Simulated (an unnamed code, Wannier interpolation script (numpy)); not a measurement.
# MnRh: Hall response under strain, part 2 of 2

How sensitive is the Hall response of MnRh to the lattice?

unnamed code; PBE, plane waves, spinors with spin–orbit coupling; Wannier interpolation.

So far. Step 4 (Interpolation on dense meshes): On the meshes from coarse to fine the spin Hall component z:xy at 300 K reads 297, 370 and 370 (hbar/e) S/cm. The last step changes it by under 1 %. Step 5 (Self-consistent run, the unnamed code): The run ends ferromagnetic, in the typed pattern.

## (7) Sums over the zone

Level of this step: Wannier interpolation of PBE plane-wave DFT on spinors with spin-orbit coupling, norm-conserving fully relativistic potentials; rigid bands, intrinsic parts; majority spin along the axis (Wannier interpolation script (numpy)).

The script again builds its own model from the overlaps and sums it.

Input file berry.in:

```
seed = w
model = projections
fermi_energy = 17.05317
temperature = 300
threads = 2
electrons = 16
moments = 0.000 0.000 3.400  -0.000 -0.000 0.408
meshes = 15 15 15  35 35 35  50 50 50
reduce_mesh = true
outer_window = 9.55 57.77
frozen_window = 9.55 20.05
subspace_iterations = 15
spread_steps = 150
start = atomic
broadening = 0.1
plane = -0.5 -0.5 -0.0  1 0 0  0 1 0
plane_points = 61
node_window = 0.2
node_mesh = 14
tight_binding_limit = true
bands_file = bands.tsv
path = 0 0 0  0 0.5 0  0.5 0.5 0  0 0 0  0.5 0.5 0.5  0 0.5 0
check_window = 1.5
```

Launch:

```sh
> python berry.py berry.in
```

Numbers of over 12 decimals in the logs are rounded to 6 here.

The log of the run:

```text
Wannier interpolation of Berry-phase quantities

 bands 84, functions 36, k-points 125 (5 5 5), neighbours 6
 states in the outer window: 62 to 67; frozen: 20 to 23
 subspace: Omega_I = 25.9596 A^2 after 15 iterations; least singular value of the projections 6.31e-02; spread descent 48 steps; share on the trial orbitals 0.9896
 total spread 42.1756 A^2
   n      centre (A)                     spread (A^2)
   1    0.0000    0.0000    0.0000     1.4850
   2    0.0000    0.0000    0.0000     1.4739
   3    0.0000    0.0000    0.0000     1.7687
   4    0.0000    0.0000    0.0000     1.8731
   5    0.0000    0.0000    0.0000     1.7686
   6    0.0000    0.0000    0.0000     1.8731
[...]
sums are averaged over 16 operations of the point group (8 with time reversal)
 Fermi level of the model for 16 electrons at 300 K: 17.1102 eV (+57 meV from the typed one)

 bands on the path within 1.5 eV of the Fermi level: miss against the run's own, r.m.s. 16.2 meV, largest 80 meV (1224 levels)
 model ready after 15 s

 anomalous Hall conductivity at the Fermi level (S/cm)
   mesh            T = 0: yz          zx          xy    |  T: yz          zx          xy       seconds   points summed
   15   15   15          0.0         0.0      -437.6  |         0.0         0.0      -643.3       4.5      3375
   35   35   35          0.0         0.0      -503.8  |         0.0         0.0      -701.8       6.4      5000
   50   50   50          0.0         0.0      -767.4  |         0.0         0.0      -668.5      19.6     15750
 mesh 15 15 15: spin Hall z:xy x:yz y:zx     377.2     512.0     574.7; orbital    1909.3    1767.8    1613.4; Nernst   0.000   0.000  -2.356
 mesh 35 35 35: spin Hall z:xy x:yz y:zx     408.8     762.4     715.3; orbital    1714.6    1575.5    1531.0; Nernst   0.000   0.000   1.771
 mesh 50 50 50: spin Hall z:xy x:yz y:zx     406.5     697.8     635.9; orbital    1832.3    1776.7    1690.7; Nernst   0.000   0.000  -0.814
 without the off-diagonal position elements, mesh 35 35 35, at T:         0.0         0.0      -693.5
 largest part removed by the averaging on the shifted mesh 15 15 15 (noise of model and mesh): ahc 42, shc 105, ohc 226

 at the Fermi level, T = 300 K: states below 16.002, density of states 1.816 /eV a cell
 anomalous Nernst conductivity yz zx xy (A/(m K)):     0.000     0.000    -0.814
 plasma energies xx yy zz (eV):    5.527    5.527    5.485
 spin moment of the model (muB):    0.000    0.000    4.162
 orbital moment about the atoms (muB):   0.0000   0.0000   0.0235
 spin Hall conductivity ((hbar/e) S/cm); rows current, columns field
   x         0.0        0.0        0.0
             0.0        0.0      697.8
             0.0     -635.9        0.0
   y         0.0        0.0     -697.8
             0.0        0.0        0.0
           635.9        0.0        0.0
   z         0.0      406.5        0.0
          -406.5        0.0        0.0
             0.0        0.0        0.0
 orbital (atom-centred) Hall conductivity ((hbar/e) S/cm); rows current, columns field
   x         0.0        0.0        0.0
             0.0        0.0     1776.7
             0.0    -1690.7        0.0
   y         0.0        0.0    -1776.7
             0.0        0.0        0.0
          1690.7        0.0        0.0
   z         0.0     1832.3        0.0
         -1832.3        0.0        0.0
             0.0        0.0        0.0
[...]
curvature map on 61 x 61 points: largest |Omega| x y z (A^2)        0.0        0.0       32.0

 touching points of neighbouring bands within 0.2 eV: 32 found (23 s; the search isn't exhaustive)
    k (fractional)              lower band  E-EF (eV)  Chern number
  -0.4950  -0.4950  -0.5000       15      -0.161 line or unresolved
  -0.5000  -0.5000   0.2972       14      -0.179 line or unresolved
   0.4997   0.3086  -0.5000       15      -0.162 line or unresolved
   0.3086   0.4997  -0.5000       15      -0.162 line or unresolved
  -0.2605  -0.4981   0.5000       15      -0.015 line or unresolved
  -0.4981  -0.2605   0.5000       15      -0.015 line or unresolved
   0.1680   0.4387  -0.5000       14      -0.189 line or unresolved
   0.4387   0.1680   0.5000       14      -0.189 line or unresolved
   0.4365  -0.1064  -0.5000       14      -0.110 line or unresolved
  -0.1064   0.4365  -0.5000       14      -0.110 line or unresolved
   0.0115  -0.3411   0.5000       14       0.118 line or unresolved
  -0.3411   0.0115   0.5000       14       0.118 line or unresolved
  -0.1635   0.1635   0.3734       16      -0.166 line or unresolved
   0.1635  -0.1635   0.3734       16      -0.166 line or unresolved
  -0.4999  -0.4999  -0.2972       14      -0.179 line or unresolved
  -0.1635  -0.1635  -0.3734       16      -0.166 line or unresolved
  -0.4994  -0.3084  -0.5000       15      -0.161 line or unresolved
  -0.3084  -0.4994  -0.5000       15      -0.161 line or unresolved
   0.4769   0.2948  -0.5000       14      -0.186 line or unresolved
   0.2948   0.4769   0.5000       14      -0.186 line or unresolved
  -0.1635  -0.1635   0.3734       16      -0.166 line or unresolved
   0.1635  -0.1635  -0.3734       16      -0.166 line or unresolved
  -0.1635   0.1635  -0.3734       16      -0.166 line or unresolved
  -0.3211   0.4951   0.5000       14      -0.196 line or unresolved
   0.4951  -0.3211   0.5000       14      -0.196 line or unresolved
   0.1635   0.1635  -0.3734       16      -0.166 line or unresolved
  -0.5000  -0.0321  -0.4693       13       0.161       -1
  -0.0321  -0.5000  -0.4693       13       0.161       -1
   0.4587  -0.2319   0.0000       16       0.007 line or unresolved
  -0.2319   0.4587   0.0000       16       0.007 line or unresolved
   0.3036   0.4386   0.0000       15      -0.118 line or unresolved
   0.4386   0.3036   0.0000       15      -0.118 line or unresolved

 done after 80 s
```

Wall time 80 s (2 threads of Arm Neoverse V2, shared host); peak memory 0.57 GiB; 2 min of CPU time.

Counting electrons on the dense mesh moves the Fermi energy by +57 meV from the typed one; the mesh and smearing of the self-consistent run and the miss of the model all enter. All sums of the script use the moved value.

The model follows the run's bands within 1.5 eV of the Fermi energy to 16 meV r.m.s. and 80 meV at worst, inside the 50 and 400 meV that were set as limits.

On the meshes from coarse to fine the Hall conductivity along the spin axis at 300 K reads -643, -702 and -668 S/cm. The last step changes it by about 5 %.

On the meshes from coarse to fine the spin Hall component z:xy at 300 K reads 377, 409 and 406 (hbar/e) S/cm. The last step changes it by under 1 %, so at the Fermi energy the sum has settled for this model.

## (8) The other members

The remaining members follow the same steps, on meshes that follow the cell. Their meshes and the values on the three meshes of the zone sum are listed; a run whose values don't stand shows the reason.

```csv
run,SCF mesh,Wannier mesh,finest sum,net moment (μB),"Hall value where the run is magnetic, else spin Hall, on the three meshes"
axial strain +0.080,7×7×6,5×5×4,55×55×44,3.91,"-977, -1124, -1578"
volume strain -0.030,7×7×7,5×5×5,50×50×50,4.07,"-709, -593, -562"
axial strain +0.040,7×7×7,5×5×4,55×55×44,4.08,"-1172, -594, -806"
```

## (9) Side by side

```
                 run  Hall conductivity along the spin axis (S/cm)  spin Hall conductivity ((hbar/e) S/cm)  miss along the path near the Fermi energy, r.m.s. (eV)  core-minutes
          unstrained                                          -631                                     370                                                  0.0178           6.3
volume strain +0.060                                          -668                                     406                                                  0.0162            14
 axial strain +0.080                                         -1578                                     576                                                  0.0181           6.7
volume strain -0.030                                          -562                                     336                                                  0.0190           5.7
 axial strain +0.040                                          -806                                     517                                                  0.0136           8.6
```

The runs together. Anomalous Hall conductivity against shift of the Fermi energy, zero at the neutral filling:

```csv
shift of the Fermi energy (eV),unstrained (S/cm),volume strain +0.060 (S/cm),axial strain +0.080 (S/cm),volume strain -0.030 (S/cm),axial strain +0.040 (S/cm)
-1.50,1390,1294,1929,1665,1195
-1.25,-373,1025,72.9,-85.8,216
-1.00,-1048,-844,291,-1481,62.3
-0.75,-518,-638,-1556,-549,-995
-0.50,60.6,122,-875,-84,-412
-0.25,-237,-130,-722,-295,-480
0.00,-631,-668,-1578,-562,-806
0.25,-621,-692,-580,-596,-657
0.50,-867,-592,-365,-783,-225
0.75,-702,-527,-517,-552,-504
1.00,-463,-306,-358,-742,-538
1.25,414,-103,-398,-493,-44.9
1.50,-241,-604,508,-126,-118
```

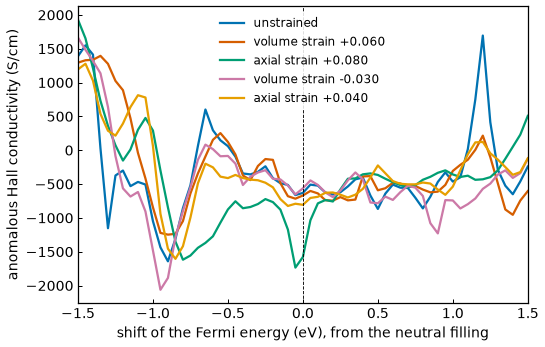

Anomalous Hall conductivity, plotted against shift of the Fermi energy.

## (10) Outcome

| Quantity | Value |
| --- | --- |
| Hall conductivity along the spin axis, unstrained | -631 S/cm, in doubt |
| Hall conductivity along the spin axis, volume strain +0.060 | -668 S/cm |
| Hall conductivity along the spin axis, axial strain +0.080 | -1578 S/cm, in doubt |
| Hall conductivity along the spin axis, volume strain -0.030 | -562 S/cm |
| Hall conductivity along the spin axis, axial strain +0.040 | -806 S/cm, in doubt |

The Hall conductivity along the spin axis spans -1578 to -562, but some of these values are in doubt, so no trend is shown. Atoms moved with the cell and were not relaxed. In doubt for unstrained: the Hall value (not converged in the mesh) and the spin Hall value (on the coarsest mesh the averaging over the point group removed a part that isn't small against it). In doubt for axial strain +0.080: the Hall value (not converged in the mesh). In doubt for volume strain -0.030: the spin Hall value (on the coarsest mesh the averaging over the point group removed a part that isn't small against it). In doubt for axial strain +0.040: the Hall value (not converged in the mesh) and the spin Hall value (not converged in the mesh; on the coarsest mesh the averaging over the point group removed a part that isn't small against it). The net moments of the self-consistent runs, an atom, are 2.04 μB (unstrained), 2.06 μB (volume strain +0.060), 1.96 μB (axial strain +0.080), 2.03 μB (volume strain -0.030) and 2.04 μB (axial strain +0.040). The last mesh step of the sums reaches 454 S/cm, and differences under that aren't resolved. The key l_leaves_out is set in some of the runs alone, so the orbital Hall values in their logs rest on different operators. Some of the Wannier steps also ran the program's own minimisation, which adds to their cost and isn't used in the sums. Axial strain changes the main axis by the stated share at fixed volume. Only the intrinsic part is computed; wherever there are carriers, scattering adds side-jump and skew parts of either sign. The typed magnetic state was kept; it was not shown to be the lowest, and a real sample may order otherwise.

[Logs and program files are shortened in this print: banners, set-up blocks, solver, clock and traceback lines can be left out without a mark of their own.]

[Logs are printed without paths, hosts, clocks, repeated set-up lines and the standing remarks that a program may print on its own settings, such as how far it seeks lower states.]

[Hosts, paths, dates, database ids (printed as entryN), source tags and the programs' standing remarks are cut or masked in the printed files.]

[Where a cell is said to come from a database of computed structures, the database is the Materials Project.]

[Lattice constants of own cells that a recipe calls measured were typed without a cited source.]
